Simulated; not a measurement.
# PdPt(001) (R-3m bulk, the cell from a database of computed structures, not from a measurement, 6 atomic planes (those closer than 0.6 Å count as one), 11 Å, Pd-terminated): simulated STM

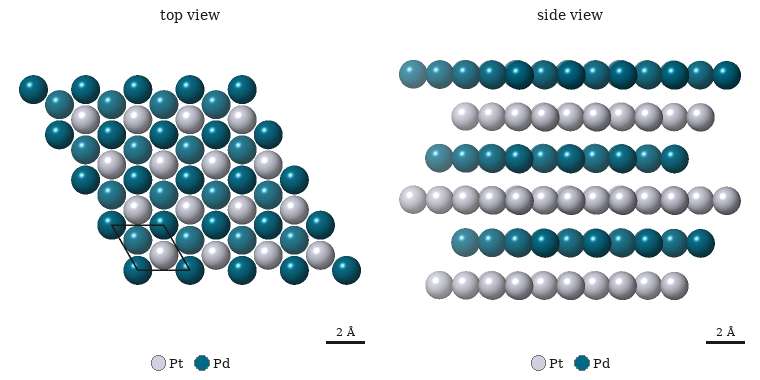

The relaxed structure from above and from the side.

Computed with DFT PBEsol, scalar-relativistic, plane waves, PAW. Cutoff 420 eV, 21 × 21 k-points, Gaussian smearing 0.1 eV, dipole correction. The slab is a cut without reconstruction beyond its cell, at the source's lattice constants, with its lower half held fixed and the rest relaxed. No spin polarisation. Spin–orbit coupling is left out; with Pt it can shift levels and gaps. The run couldn't confirm all of its levels under its output density. The run warns that the functional's potential is rough in the thin density of the vacuum, where the tip is; weak contrasts and barriers may feel it.

Images follow the Tersoff–Hamann model: the current is the local density of the sample's states between the Fermi level and the bias, at the tip's centre. Bias windows are sharp sums over the levels of the k mesh.

Input

```yaml
crystal:
  lattice:
    - [2.7668026, 0.0, 0.0]
    - [-1.3834013, 2.39612134, 0.0]
    - [0.0, 0.0, 31.4009171349]
  atoms:
    - { symbol: Pt, position: [0.3333333333, 0.6666666665, 0.3184620359] }
    - { symbol: Pd, position: [0.6666666667, 0.3333333333, 0.3910772215] }
    - { symbol: Pt, position: [0.0, 0.0, 0.4636924072] }
    - { symbol: Pd, position: [0.3333333333, 0.6666666665, 0.5346139782] }
    - { symbol: Pt, position: [0.6666666667, 0.3333333333, 0.6055942813] }
    - { symbol: Pd, position: [0.0, 0.0, 0.6772473875] }
basis:
  ecutwfc: 420.0
  fft_grid_basis: typed
kpoints:
  mp_grid: { grid: [21, 21, 1] }
hamiltonian:
  xc: pbesol
  pseudopotentials: { kind: paw }
scf:
  occupations: { method: gaussian, width: 0.1 }
output:
  forces: true
  eigenvalues: true
  band_densities:
    - { e_range: [-2.0, -1.0] }
    - { e_range: [-1.0, -0.5] }
    - { e_range: [-0.5, -0.25] }
    - { e_range: [-0.25, 0.0] }
    - { e_range: [0.0, 0.25] }
    - { e_range: [0.25, 0.5] }
    - { e_range: [0.5, 1.0] }
    - { e_range: [1.0, 1.5] }
  band_residual_tolerance: 1.0e-05
  write_potential: true
  elf: true
  write_density: true
  volumetric_format: npy
efield:
  axis: 3
  dipole_correction: true
  ramp_width: 0.04
checkpoint:
  read: start.run
  write: ck
  compress: false
  write_wavefunctions: false
  write_every: 100000
```

Run with:

```sh
dft run input.yaml --threads 1 --pin off --max-ram 2211MiB --backend cpu --events-out ev --progress --plain --runs-dir out
```

Run time of this step alone (it restarts from the relaxed density): 3.3 min on 1 thread of Arm Neoverse N1 (shared host), peak memory 0.7 GiB.

### 1. One image

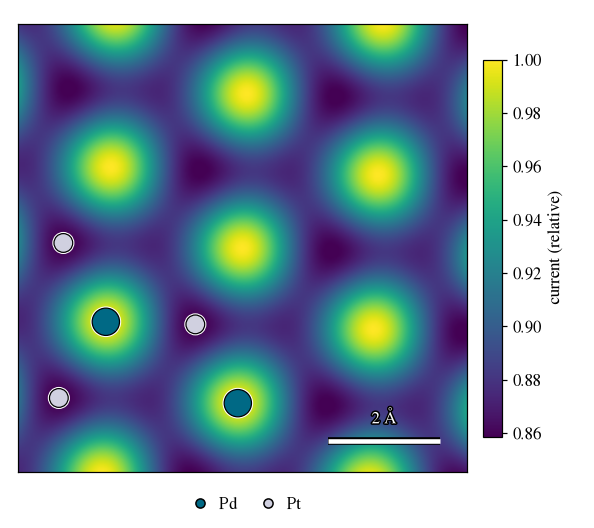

Constant-height image 3.0 Å above the topmost atom of this surface, sample bias +0.50 V. The atoms seen from above are drawn over one corner (deeper ones smaller).

> Which atoms or sites appear bright, which dark, and how strong is the contrast?

The brightest spots lie over the top Pd atoms; the darkest points are over the sites above the Pt atoms 2.2 Å below the top plane. The brightest point carries 1.2 times the current of the darkest. So weak a contrast (1.16 times) depends on the k-mesh and on the tip.

### 2. Approach curves

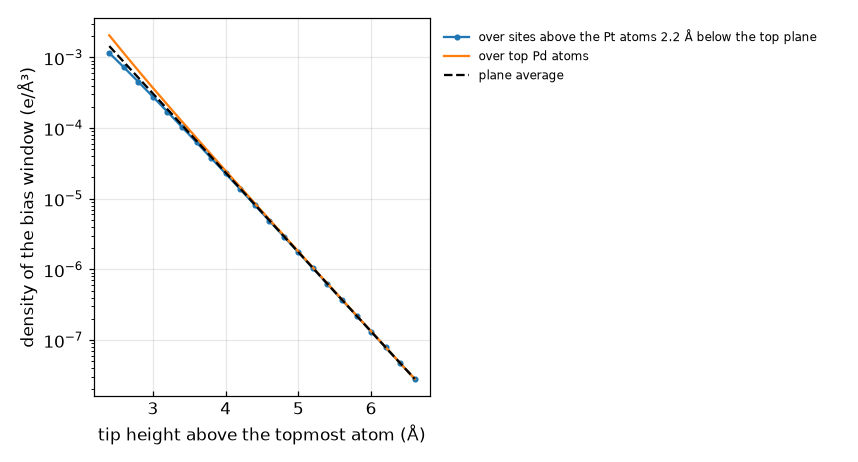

Approach curves over this surface at a sample bias of −1.00 V.

> Estimate the decay constant and the apparent barrier, and compare with the vacuum level, which the run puts 5.33 eV above zero bias.

Near 4 Å the plane average falls as exp(−2.58 z/Å), a factor of 13 per ångström, which gives an apparent barrier of 6.4 eV (0.952 eV Å² times the slope squared). The apparent barrier is above 5.33 eV. At 4 Å the 0.25 eV of states nearest the highest filled state carry 25 % of the density, so deeper states, or ones away from the zone centre, set the barrier.

### 3. Barrier map

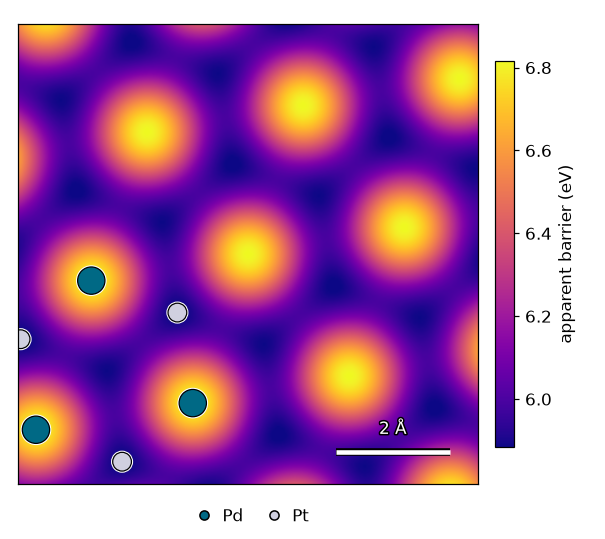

Map of the apparent barrier height, 0.952 eV Å² × (d ln I/dz)², 3.8 Å above this surface at −0.25 V; lighter colours are higher.

> Where is the apparent barrier highest and lowest, and over what range?

It is highest, 6.8 eV, over the top Pd atoms, and lowest, 5.9 eV, over the sites above the Pt atoms 2.2 Å below the top plane. The vacuum level lies 5.33 eV above zero bias.

### 4. Bias series

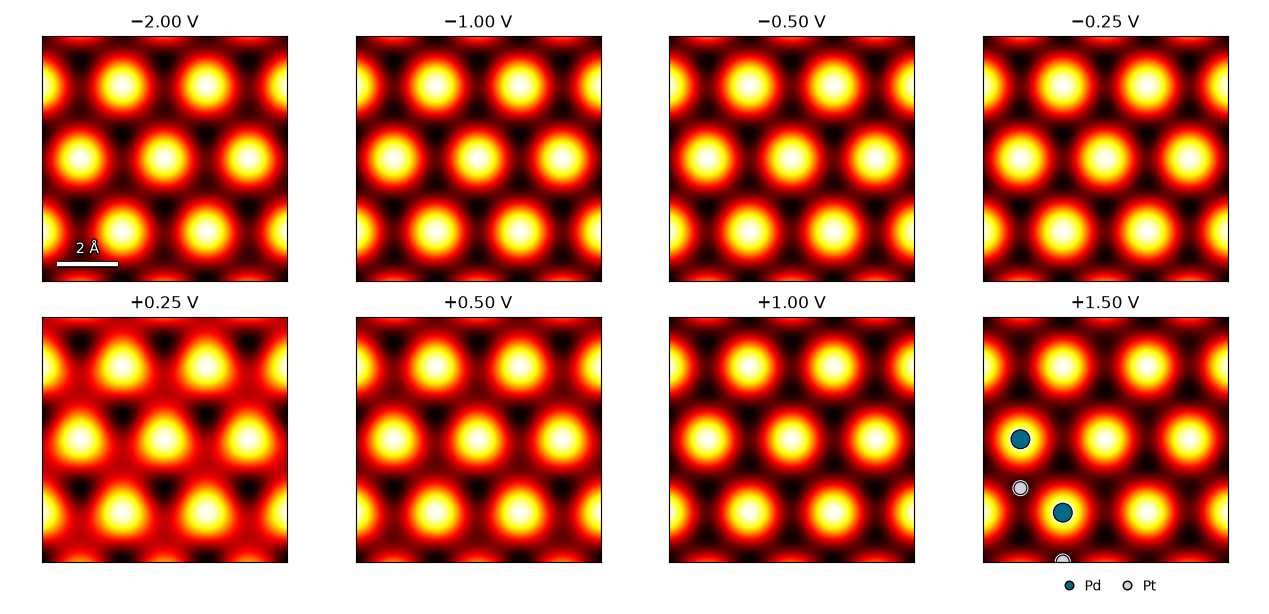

Constant-current images of this surface at 8 sample biases, each on its own colour scale; the last has the atoms seen from above drawn over one corner (deeper ones smaller).

> How do the images change with bias?

```json
{"bias": "−2.00 V", "set point (e/Å³)": "5.1 × 10⁻⁴", "corrugation": "7 pm", "brightest over": "top Pd atoms"}
{"bias": "−1.00 V", "set point (e/Å³)": "3.1 × 10⁻⁴", "corrugation": "11 pm", "brightest over": "top Pd atoms"}
{"bias": "−0.50 V", "set point (e/Å³)": "1.7 × 10⁻⁴", "corrugation": "13 pm", "brightest over": "top Pd atoms"}
{"bias": "−0.25 V", "set point (e/Å³)": "7.6 × 10⁻⁵", "corrugation": "15 pm", "brightest over": "top Pd atoms"}
{"bias": "+0.25 V", "set point (e/Å³)": "8.3 × 10⁻⁵", "corrugation": "7 pm", "brightest over": "top Pd atoms"}
{"bias": "+0.50 V", "set point (e/Å³)": "1.5 × 10⁻⁴", "corrugation": "6 pm", "brightest over": "top Pd atoms"}
{"bias": "+1.00 V", "set point (e/Å³)": "3.4 × 10⁻⁴", "corrugation": "5 pm", "brightest over": "top Pd atoms"}
{"bias": "+1.50 V", "set point (e/Å³)": "7.0 × 10⁻⁴", "corrugation": "5 pm", "brightest over": "top Pd atoms"}
```

The slab has states at the Fermi level, so this model gives a current down to small biases. Its work function (top face) is 5.33 eV.

The weakest contrasts here depend on the k mesh and on the tip.
